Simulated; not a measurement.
# V_Mg (0) in a 54-atom cell of MgO (Fm-3m)

Wanted: the geometry of V_Mg at charge 0 in MgO (Fm-3m), and the states that it brings. We take a cell of 54 host atoms with 1 Mg taken out.

Calculated with an electronic-structure code; plane-wave PAW DFT, r2SCAN; relaxation and single points of a defect supercell.

## 1. Starting point

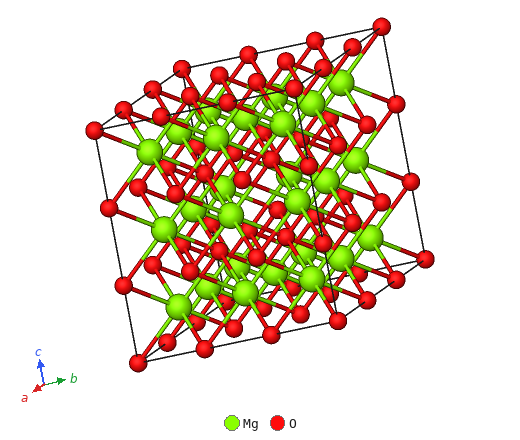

The starting structure, seen slightly off an axis (magnesium green, oxygen red). Bonds to atoms that aren't drawn are left out. Some periodic images of atoms are drawn too.

The cell holds 53 atoms: 26 Mg and 27 O. Its edges and angles: a = 8.925 Å, b = 8.925 Å, c = 8.925 Å, α = 60.0°, β = 60.0°, γ = 60.0°. It derives from MgO (space group Fm-3m). Nearest the centre at fractional (0.667, 0.667, 0.333): O28 at 2.10 Å, O44 at 2.10 Å, O32 at 2.10 Å, O50 at 2.10 Å, O46 at 2.10 Å, O34 at 2.10 Å, Mg35 at 2.98 Å, Mg9 at 2.98 Å.

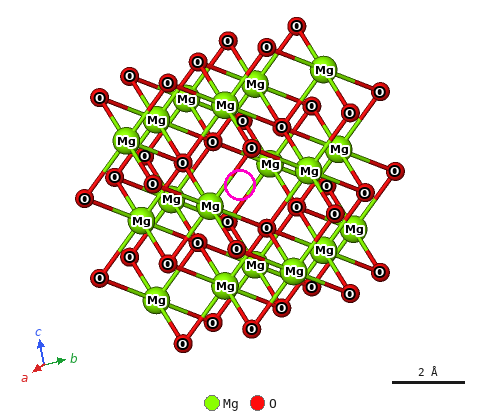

The atoms within 5 Å of the centre. A ring marks the centre wherever it is empty.

As a file:

```xyz
53
Lattice="0.0000 6.3112 6.3112 6.3112 0.0000 6.3112 6.3112 6.3112 0.0000" Properties=species:S:1:pos:R:3 pbc="T T T"
Mg    0.0000    0.0000    0.0000
O     2.1037    2.1037    2.1037
Mg    2.1037    2.1037    0.0000
O     4.2075    4.2075    2.1037
Mg    4.2075    4.2075    0.0000
O     6.3112    6.3112    2.1037
Mg    2.1037    0.0000    2.1037
O     4.2075    2.1037    4.2075
Mg    4.2075    2.1037    2.1037
O     6.3112    4.2075    4.2075
Mg    6.3112    4.2075    2.1037
O     8.4150    6.3112    4.2075
Mg    4.2075    0.0000    4.2075
O     6.3112    2.1037    6.3112
Mg    6.3112    2.1037    4.2075
O     8.4150    4.2075    6.3112
Mg    8.4150    4.2075    4.2075
O    10.5187    6.3112    6.3112
Mg    0.0000    2.1037    2.1037
O     2.1037    4.2075    4.2075
Mg    2.1037    4.2075    2.1037
O     4.2075    6.3112    4.2075
Mg    4.2075    6.3112    2.1037
O     6.3112    8.4150    4.2075
Mg    2.1037    2.1037    4.2075
O     4.2075    4.2075    6.3112
Mg    4.2075    4.2075    4.2075
O     6.3112    6.3112    6.3112
Mg    6.3112    6.3112    4.2075
O     8.4150    8.4150    6.3112
Mg    4.2075    2.1037    6.3112
O     6.3112    4.2075    8.4150
Mg    6.3112    4.2075    6.3112
O     8.4150    6.3112    8.4150
Mg    8.4150    6.3112    6.3112
O    10.5187    8.4150    8.4150
Mg    0.0000    4.2075    4.2075
O     2.1037    6.3112    6.3112
Mg    2.1037    6.3112    4.2075
O     4.2075    8.4150    6.3112
Mg    4.2075    8.4150    4.2075
O     6.3112   10.5187    6.3112
Mg    2.1037    4.2075    6.3112
O     4.2075    6.3112    8.4150
Mg    4.2075    6.3112    6.3112
O     6.3112    8.4150    8.4150
Mg    6.3112    8.4150    6.3112
O     8.4150   10.5187    8.4150
Mg    4.2075    4.2075    8.4150
O     6.3112    6.3112   10.5187
O     8.4150    8.4150   10.5187
Mg    8.4150    8.4150    8.4150
O    10.5187   10.5187   10.5187
```

The host's dielectric constants go in as inputs: 3.24 for the electrons alone, 10.37 with the ions, from a response run on this crystal (DFPT, PBEsol) at that run's own cell.

The cell's shortest repeat is 8.9 Å.

## 2. Geometry, r2SCAN

Each atom starts 0.05 Å or so off its site in a random direction: a symmetric start keeps its symmetry, and would miss off-centre moves and Jahn–Teller distortions. Forces are taken at one point at (¼, ¼, ¼).

Contents of q0.relax/input.yaml:

```yaml
crystal:
  lattice:
    - [0.0, 2.10374764, 2.10374764]
    - [2.10374764, 0.0, 2.10374764]
    - [2.10374764, 2.10374764, 0.0]
  atoms:
    - { symbol: Mg, position: [0.0, 0.0, 0.0] }
    - { symbol: O, position: [0.5, 0.5, 0.5] }
  supercell: [3, 3, 3]
  defects: [{ vacancy: 50 }]
basis:
  ecutwfc: 500
  xc_grid: 2
hamiltonian:
  xc: r2scan
  pseudopotentials: { kind: paw, paw: { folder: soft_1 } }
kpoints:
  mp_grid: { grid: [1, 1, 1], shift: [0.25, 0.25, 0.25] }
scf:
  occupations: { method: fixed }
  max_iter: 80
output:
  forces: true
  charged_corrections: { epsilon: 3.24, static_epsilon: 10.37 }
relax:
  f_tol: 0.02
  max_steps: 80
  random_displacement: { amplitude: 0.05, seed: 5110 }
checkpoint:
  write: "../q0.relax.run"
  compress: false
  write_wavefunctions: true
  write_every: 100000
```

Started as:

```sh
> dft run input.yaml --threads 4 --pin off --max-ram 15073MiB --backend cpu --events-out ev --progress --plain --runs-dir out
```

Numbers of over 12 decimals in the logs are rounded to 6 here.

What it wrote:

```text
[... repeated set-up lines and file paths are left out, and long positions are rounded to six places ...]
Engine: dft, aarch64-unknown-linux-gnu
Pseudopotentials: kind: paw
Pseudopotential: Mg, paw, valence charge 10, recommended cutoff 500 eV (meta_gga), soft_1/Mg.paw
Pseudopotential: O, paw, valence charge 6, recommended cutoff 500 eV (meta_gga), soft_1/O.paw
Functional definition: r2SCAN
  parameter k0 = 0.174
  parameter k1 = 0.065
  parameter a1 = 4.9479
  exchange = r2scan_x(k0 = k0, k1 = k1, a1 = a1)
  correlation = r2scan_c
Crystal: 53 atoms, lattice volume = 502.776 Å³
Basis set: ecut = 500 eV, 12675 PW (Γ), exchange–correlation on 144×144×144 points (8 copies of the dense FFT grid, shifted against one another)
Bands: 264, of which v1, the nominal top of the filled ones, is band 211 counted from 1 (210 counted from 0)
Symmetry: 1 space group operations
k-points: 1
Non-local potential: Mg, projectors of the file, l = 0: 3, l = 1: 2, l = 2: 1
Non-local potential: O, projectors of the file, l = 0: 2, l = 1: 2, l = 2: 1
PAW form: soft (Blöchl's): semilocal exchange-correlation on the pseudo side does not see the compensation charge
PAW frozen core: Mg, regenerated for the run's functional (the file was generated under x = pbe(κ = 0.804, μ = 0.219515), c = pbe(β = 0.066725))
PAW frozen core: O, regenerated for the run's functional (the file was generated under x = pbe(κ = 0.804, μ = 0.219515), c = pbe(β = 0.066725))
PAW one-centre angular grid: Mg, 302 points (default); XC on 224 Gauss nodes
PAW one-centre angular grid: O, 302 points (default); XC on 160 Gauss nodes
Initial density: superposition of atomic densities (chi_scale 0.1, normalization cell, long waves kept (reshape's long-wave potential 0.27 eV rms))
Initial wavefunctions: pseudopotential atomic-orbital guess
Functional: x = r2scan, c = r2scan; τ floored in thin density (d = 2e-4 eV/Å³)
SCF iter   1: F=—  HF=-65506.959407 eV  |F-HF|=—  |Δ(HF+E_count)|=         —  Δρ=8.76e-2  dr2=2.73e1  dr2_τ=2.01e0  ethr=3.10e-3  ⟨swp⟩=5.0  Hψ=761  notcnv=0  defer=51
preconditioner: auto → Resta (q_TF=auto, 2.650 Å⁻¹)  ε∞=3.1  [insulator: Δε(μ)=0.062 eV  Ē_g=16.912 eV  n_scr=168 (ndim 8)  ℏωp=24.2 eV  f_vac=0.002  ε∞_Penn≈3.1]
SCF iter   2: F=—  HF=-65515.430686 eV  |F-HF|=—  |Δ(HF+E_count)|=    8.47e0  Δρ=6.70e-2  dr2=2.27e1  dr2_τ=1.48e0  ethr=3.10e-3  ⟨swp⟩=2.0  Hψ=471  notcnv=0  defer=51
SCF iter   3: F=—  HF=-65517.295252 eV  |F-HF|=—  |Δ(HF+E_count)|=    1.86e0  Δρ=5.64e-2  dr2=1.70e1  dr2_τ=1.22e0  ethr=3.10e-3  ⟨swp⟩=3.0  Hψ=615  notcnv=0  defer=51
SCF iter   4: F=—  HF=-65518.494049 eV  |F-HF|=—  |Δ(HF+E_count)|=    1.20e0  Δρ=6.20e-2  dr2=2.36e1  dr2_τ=1.39e0  ethr=3.10e-3  ⟨swp⟩=3.0  Hψ=327  notcnv=0  defer=51
SCF iter   5: F=—  HF=-65517.319341 eV  |F-HF|=—  |Δ(HF+E_count)|=    1.17e0  Δρ=4.04e-2  dr2=1.07e1  dr2_τ=3.46e-1  ethr=3.10e-3  ⟨swp⟩=2.0  Hψ=287  notcnv=0  defer=51
SCF iter   6: F=—  HF=-65517.325939 eV  |F-HF|=—  |Δ(HF+E_count)|=   6.60e-3  Δρ=4.40e-2  dr2=1.27e1  dr2_τ=5.75e-1  ethr=2.54e-3  ⟨swp⟩=2.0  Hψ=286  notcnv=0  defer=51
SCF iter   7: F=—  HF=-65517.246992 eV  |F-HF|=—  |Δ(HF+E_count)|=   7.89e-2  Δρ=4.49e-2  dr2=1.32e1  dr2_τ=5.90e-1  ethr=2.54e-3  ⟨swp⟩=2.0  Hψ=268  notcnv=0  defer=51
SCF iter   8: F=—  HF=-65516.713152 eV  |F-HF|=—  |Δ(HF+E_count)|=   5.34e-1  Δρ=2.51e-2  dr2=4.15e0  dr2_τ=1.69e-1  ethr=2.54e-3  ⟨swp⟩=2.0  Hψ=222  notcnv=0  defer=51
SCF iter   9: F=—  HF=-65516.723606 eV  |F-HF|=—  |Δ(HF+E_count)|=   1.05e-2  Δρ=3.13e-2  dr2=6.59e0  dr2_τ=2.28e-1  ethr=9.82e-4  ⟨swp⟩=2.0  Hψ=283  notcnv=0  defer=49
[...]
SCF iter  74: F=—  HF=-65516.423048 eV  |F-HF|=—  |Δ(HF+E_count)|=   1.23e-3  Δρ=1.13e-2  dr2=4.43e-1  dr2_τ=3.00e-2  ethr=9.86e-6  ⟨swp⟩=1.0  Hψ=218  notcnv=0  defer=46
SCF iter  75: F=—  HF=-65516.422079 eV  |F-HF|=—  |Δ(HF+E_count)|=   9.69e-4  Δρ=9.04e-3  dr2=3.10e-1  dr2_τ=2.11e-2  ethr=9.86e-6  ⟨swp⟩=1.0  Hψ=218  notcnv=0  defer=46
SCF iter  76: F=—  HF=-65516.423312 eV  |F-HF|=—  |Δ(HF+E_count)|=   1.23e-3  Δρ=1.14e-2  dr2=4.50e-1  dr2_τ=3.19e-2  ethr=9.86e-6  ⟨swp⟩=1.0  Hψ=218  notcnv=0  defer=46
SCF iter  77: F=—  HF=-65516.422231 eV  |F-HF|=—  |Δ(HF+E_count)|=   1.08e-3  Δρ=9.33e-3  dr2=3.30e-1  dr2_τ=2.32e-2  ethr=9.86e-6  ⟨swp⟩=1.0  Hψ=218  notcnv=0  defer=46
SCF iter  78: F=—  HF=-65516.424038 eV  |F-HF|=—  |Δ(HF+E_count)|=   1.81e-3  Δρ=1.14e-2  dr2=4.55e-1  dr2_τ=3.25e-2  ethr=9.86e-6  ⟨swp⟩=1.0  Hψ=487  notcnv=0
SCF iter  79: F=—  HF=-65516.422839 eV  |F-HF|=—  |Δ(HF+E_count)|=   1.20e-3  Δρ=9.23e-3  dr2=3.23e-1  dr2_τ=2.36e-2  ethr=9.86e-6  ⟨swp⟩=1.0  Hψ=486  notcnv=0
SCF iter  80: F=—  HF=-65516.423802 eV  |F-HF|=—  |Δ(HF+E_count)|=   9.63e-4  Δρ=1.13e-2  dr2=4.46e-1  dr2_τ=3.20e-2  ethr=9.86e-6  ⟨swp⟩=1.0  Hψ=486  notcnv=0
Error: did not converge after 80 iterations: dr2 = 4.46e-1 (threshold 1.00e-5), under the density mixer `msr1`, which `scf.mixing.algorithm: auto` chose by the deck's other keys (type `scf.mixing.algorithm: msr1` to keep it); [...]
```

It took 66 s on 4 threads of Arm Neoverse V1, shared host; peak memory 1.2 GiB.

The column dr2 measures how far the density is from self-consistency, as an energy; F and HF (Harris–Foulkes) agree once it is small.

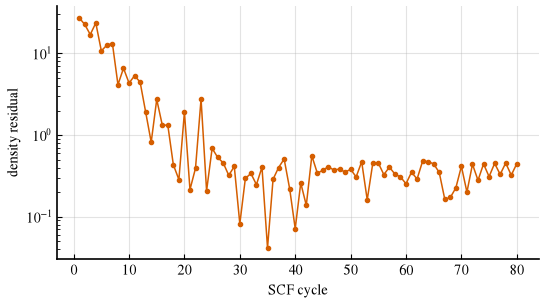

Residual by cycle in this run.

No converged result was reached; the numbers in the log don't describe the system.

After 80 cycles the residual stands at 0.45, against 0.26 at cycle 41 and a least value of 0.042. The cap of 80 cycles in the input ended the loop.

The program's message: “Error: did not converge after 80 iterations: dr2 = 4.46e-1 (threshold 1.00e-5), under the density mixer `msr1`, which `scf.mixing.algorithm: auto` chose by the deck's other keys (type `scf.mixing.algo …”

## 3. Geometry

Each atom starts 0.05 Å or so off its site in a random direction: a symmetric start keeps its symmetry, and would miss off-centre moves and Jahn–Teller distortions. Forces are taken at one point at (¼, ¼, ¼).

Run again with a Fermi–Dirac width of 0.01 eV in place of fixed occupations.

q0.relax_smeared/input.yaml, as its differences from q0.relax/input.yaml of step 2:

```diff
@@ -19,3 +19,3 @@
 scf:
-  occupations: { method: fixed }
+  occupations: { method: fermi_dirac, width: 0.01 }
   max_iter: 80
@@ -29,3 +29,3 @@
 checkpoint:
-  write: "../q0.relax.run"
+  write: "../q0.relax_smeared.run"
   compress: false
```

What it wrote:

```text
[...]
Crystal: 53 atoms, lattice volume = 502.776 Å³
Basis set: ecut = 500 eV, 12675 PW (Γ), exchange–correlation on 144×144×144 points (8 copies of the dense FFT grid, shifted against one another)
Bands: 264, of which v1, the nominal top of the filled ones, is band 211 counted from 1 (210 counted from 0)
Symmetry: 1 space group operations
k-points: 1
[...]
SCF iter   1: F=—  HF=-65506.955872 eV  |F-HF|=—  |Δ(HF+E_count)|=         —  Δρ=8.70e-2  dr2=2.67e1  dr2_τ=2.00e0  ethr=3.10e-3  ⟨swp⟩=6.0  Hψ=999  notcnv=0  defer=21
[...]
SCF iter  33: F=-65516.449518 eV  HF=-65516.449520 eV  |F-HF|=1.86e-6  |Δ(HF+E_count)|=   2.44e-7  Δρ=2.26e-5  dr2=2.84e-6  dr2_τ=1.56e-7  ethr=2.37e-9  ⟨swp⟩=2.0  Hψ=597  notcnv=0
SCF 1 converged in 33 iterations: F = -65516.449518 eV  dr2 = 2.84e-6
[...]
relax step   1: F+E_penalty+E_count = -65516.44951803 eV  Δ(F+E_penalty+E_count) = +0.000e0 eV  max|allowed force component| = 1.877e0 eV/Å  Δτ_max = 0.0000 Å  (33 SCF iters, dr2 threshold 1.00e-5 eV, accepted)
[... the SCF cycles and remarks between the steps are left out from here to the last step ...]
relax step   2: F+E_penalty+E_count = -65517.66310671 eV  Δ(F+E_penalty+E_count) = -1.214e0 eV  max|allowed force component| = 7.570e-1 eV/Å  Δτ_max = 0.1270 Å  (15 SCF iters, dr2 threshold 1.00e-4 eV, accepted)
relax step   3: F+E_penalty+E_count = -65518.07512430 eV  Δ(F+E_penalty+E_count) = -4.120e-1 eV  max|allowed force component| = 1.457e-1 eV/Å  Δτ_max = 0.0731 Å  (13 SCF iters, dr2 threshold 3.58e-5 eV, accepted)
relax step   4: F+E_penalty+E_count = -65518.08282467 eV  Δ(F+E_penalty+E_count) = -7.700e-3 eV  max|allowed force component| = 3.221e-2 eV/Å  Δτ_max = 0.0119 Å  (13 SCF iters, dr2 threshold 1.33e-6 eV, accepted)
relax step   5: F+E_penalty+E_count = -65518.07582204 eV  Δ(F+E_penalty+E_count) = +7.003e-3 eV  max|allowed force component| = 1.019e-1 eV/Å  Δτ_max = 0.0124 Å  (16 SCF iters, rejected (line search))
SCF iter   1: F=—  HF=-65518.082701 eV  |F-HF|=—  |Δ(HF+E_count)|=         —  Δρ=1.97e-3  dr2=2.27e-2  dr2_τ=8.24e-3  ethr=4.60e-5  ⟨swp⟩=5.0  Hψ=608  notcnv=0  defer=43
[...]
SCF iter  14: F=-65518.083189 eV  HF=-65518.083189 eV  |F-HF|=6.14e-8  |Δ(HF+E_count)|=   1.76e-8  Δρ=3.53e-6  dr2=8.18e-8  dr2_τ=4.91e-9  ethr=2.37e-11  ⟨swp⟩=4.0  Hψ=728  notcnv=0
SCF 6 converged in 14 iterations: F = -65518.083189 eV  dr2 = 8.18e-8
relax step   6: F+E_penalty+E_count = -65518.08318920 eV  Δ(F+E_penalty+E_count) = -3.645e-4 eV  max|allowed force component| = 1.080e-2 eV/Å  Δτ_max = 0.0027 Å  (14 SCF iters, accepted)
NSCF: frozen V_eff on 1 k-points
the band table was solved once a step of the walk had ended and its energy, with any forces and stress, was formed, with the checks that follow a solve (1016 applications of the Hamiltonian). They found nothing against the state; [...]
iter 1 solved again at ethr=1.91e-11 eV; its pass at ethr=3.10e-3 eV (dr2=8.04e-8 eV) is discarded
[...]
SCF iter   3: F=-65518.083189 eV  HF=-65518.083189 eV  |F-HF|=3.74e-8  |Δ(HF+E_count)|=   8.35e-9  Δρ=2.30e-6  dr2=4.75e-8  dr2_τ=2.05e-9  ethr=1.91e-11  ⟨swp⟩=2.0  Hψ=675  notcnv=0
SCF 7 converged in 3 iterations: F = -65518.083189 eV  dr2 = 4.75e-8
[...]
SCF converged after 3 iterations
Free energy (F): -65518.083189 eV
[...]
Internal energy: -65518.055454 eV  (E = F + TS)
E sigma→0 (E₀):  -65518.069322 eV
Entropy (-TS):   -0.027735 eV (-0.523 meV/atom)
Fermi energy:    7.304758 eV
[...]
--- Forces (eV/Å), atoms counted from 1 ---
  atom   1  Mg    -0.00100098    -0.00184625     0.00873252
  atom   2  O      0.00585482     0.00536710    -0.00374712
  [... 25 atoms left out ...]
  atom  28  O     -0.00110358    -0.00222432     0.00253683
  [... 3 atoms left out ...]
  atom  32  O      0.00040821     0.00340459    -0.00161909
  [... 1 atom left out ...]
  atom  34  O      0.00028344    -0.00124184     0.00261017
  atom  35  Mg     0.00089943     0.00761125    -0.00567138
  [... 3 atoms left out ...]
  atom  39  Mg     0.00246969    -0.00458041     0.00271463
  [... 4 atoms left out ...]
  atom  44  O      0.00386123     0.00011244    -0.00101219
  [... 1 atom left out ...]
  atom  46  O     -0.00082865     0.00077175     0.00129215
  atom  47  Mg     0.00632374     0.00082001    -0.00520543
  [... 2 atoms left out ...]
  atom  50  O      0.00249861     0.00067264    -0.00136145
  [... 1 atom left out ...]
  atom  52  Mg     0.00647393     0.00584834    -0.00980647
  [... 1 atom left out ...]
  max |Σ_I F_I| component: 8.41e-3 eV/Å
--- Band table (eV) ---
[...]
--- Relaxed structure (6 steps of the walk, 5 accepted, 0 SCFs on fresh bases) ---
  F+E_penalty+E_count = -65518.08318920 eV   max|allowed force component| = 1.080e-2 eV/Å
  atoms:
    - { symbol: Mg, position: [0.001213, 0.001249, -3.3404863476332e-5] }
    - { symbol: O, position: [0.166619, 0.166655, 0.167164] }
    [... 25 atoms left out ...]
    - { symbol: O, position: [0.490247, 0.490281, 0.510391] }
    [... 3 atoms left out ...]
    - { symbol: O, position: [0.490240, 0.843006, 0.157650] }
    [... 1 atom left out ...]
    - { symbol: O, position: [0.490204, 0.842909, 0.510313] }
    - { symbol: Mg, position: [0.340409, 0.666664, 0.660102] }
    [... 3 atoms left out ...]
    - { symbol: Mg, position: [0.666526, -0.006353, 0.333931] }
    [... 4 atoms left out ...]
    - { symbol: O, position: [0.842960, 0.490280, 0.157658] }
    [... 1 atom left out ...]
    - { symbol: O, position: [0.842872, 0.490251, 0.510309] }
    - { symbol: Mg, position: [0.666616, 0.340453, 0.660120] }
    [... 2 atoms left out ...]
    - { symbol: O, position: [0.842906, 0.842935, 0.157595] }
    [... 1 atom left out ...]
    - { symbol: Mg, position: [0.666535, 0.666578, 0.660936] }
    [... 1 atom left out ...]
```

The job ended after 2.2 min (4 threads; peak memory 1.4 GiB; 8.3 min of CPU time).

Relaxation path:

```csv
step,energy less that of the first step (eV),largest force component (eV/Å)
1,0.0000,1.8768
2,-1.2136,0.7570
3,-1.6256,0.1457
4,-1.6333,0.0322
5,-1.6263,0.1019
6,-1.6337,0.0108
```

Relaxation step 5 was tried and not accepted.

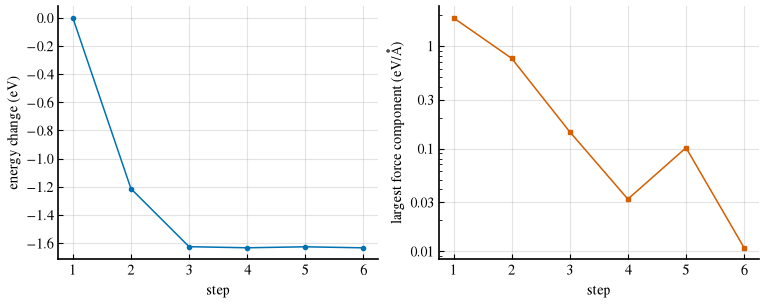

Energy and largest force along the relaxation.

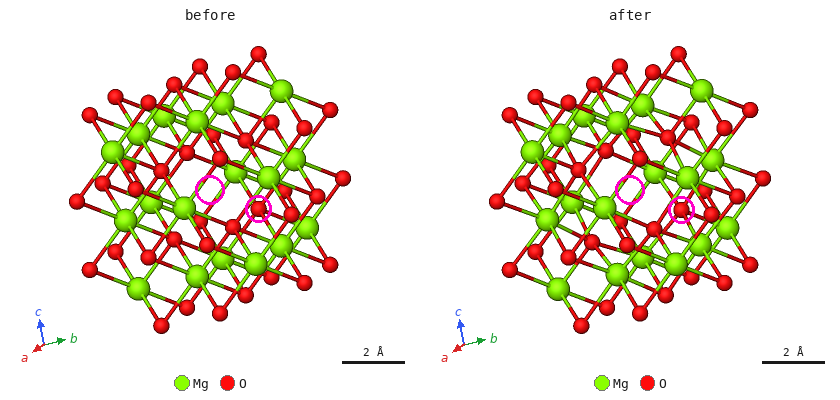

Before and after: the atoms that start within 5 Å of the centre. O32, which moves most, is ringed if it is among them. A ring with no atom in it marks the empty centre.

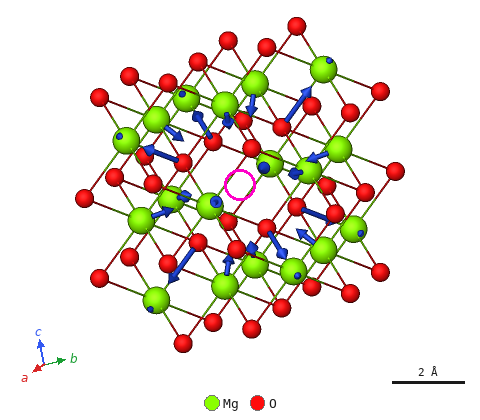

Displacements in the relaxation from the typed sites near the centre, exaggerated, the mean shift taken out; the longest in the cell stands for 0.12 Å. A ring marks the centre wherever it is empty.

The atoms that moved most (Å, from the sites as typed, ahead of the random displacement, the mean shift of all atoms taken out):

```csv
atom,dx,dy,dz,length
O32,0.000,-0.122,0.000,0.122
O44,-0.122,0.000,0.000,0.122
O50,-0.001,0.000,0.122,0.122
O28,0.000,0.000,-0.122,0.122
O46,0.000,0.122,0.000,0.122
O34,0.122,0.000,0.000,0.122
Mg21,-0.046,0.046,0.000,0.065
Mg9,0.046,-0.045,0.000,0.065
```

The largest force component ends at 0.0108 eV/Å, within the tolerance of 0.02 eV/Å. The energy fell by 1.63 eV, counted from the randomly displaced start.

The atoms nearest to the centre after the run:

```csv
atom,distance (Å)
O44,2.222
O32,2.222
O50,2.225
O28,2.227
O46,2.229
O34,2.229
Mg13,2.908
Mg37,2.908
Mg9,2.910
Mg21,2.911
Mg49,2.914
Mg47,2.914
Mg35,2.914
Mg45,2.917
Mg33,2.917
Mg15,2.920
```

[end of part 1 of 2]

[Logs are printed without paths, hosts, clocks, repeated set-up lines and the standing remarks that a program may print on its own settings, such as how far it seeks lower states.]

[Hosts, paths, dates, database ids (printed as entryN), source tags and the programs' standing remarks are cut or masked in the printed files.]

[A defect's name tells the site on which it was built; relaxed atoms can leave that site.]

[For some hosts the program warned that the k-mesh of the response run may be too coarse for force constants and the static dielectric constant; such warnings are not shown here.]
